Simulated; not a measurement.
# Electron bands of CaF₂ under strain

Fluorite (CaF₂) in the cubic space group Fm3̄m, with a = 5.462 Å. Computed with LDA (a plane-wave cutoff of 420 eV and 6 × 6 × 6 k-points). Changes of the cell edges count from the unstrained cell. Each panel has its zero at its own valence-band top.

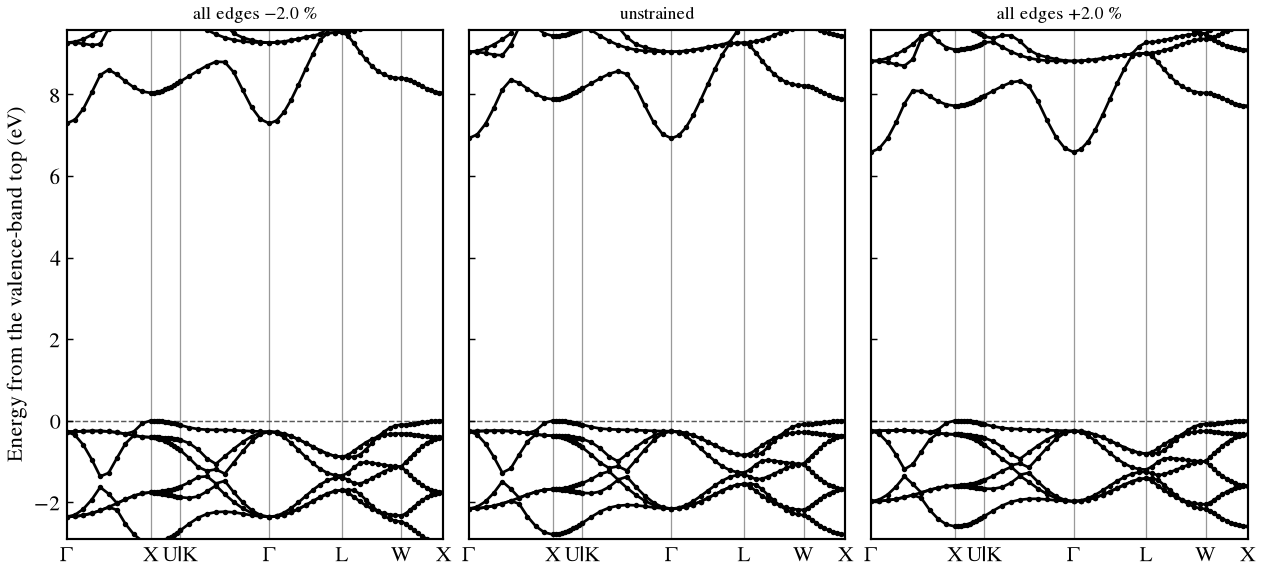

| cell | gap on the path (eV) | smallest vertical gap (eV) | valence top | conduction bottom |
| --- | --- | --- | --- | --- |
| all edges −2.0 % | 7.29 | 7.56 | X | Γ |
| unstrained | 6.93 | 7.18 | X | Γ |
| all edges +2.0 % | 6.59 | 6.84 | X | Γ |

The gap on this path is largest at all edges −2.0 %, 7.29 eV, and smallest at all edges +2.0 %, 6.59 eV. LDA as a rule gives too small a gap, so the measured one is probably larger.

Run times and hardware (SCF and bands, LDA, CaF2, 3 atoms, k-mesh 6×6×6, cutoff 420 eV): 3 runs, 0.8 to 0.88 s each, on 14 threads of Arm Neoverse V2, shared host.
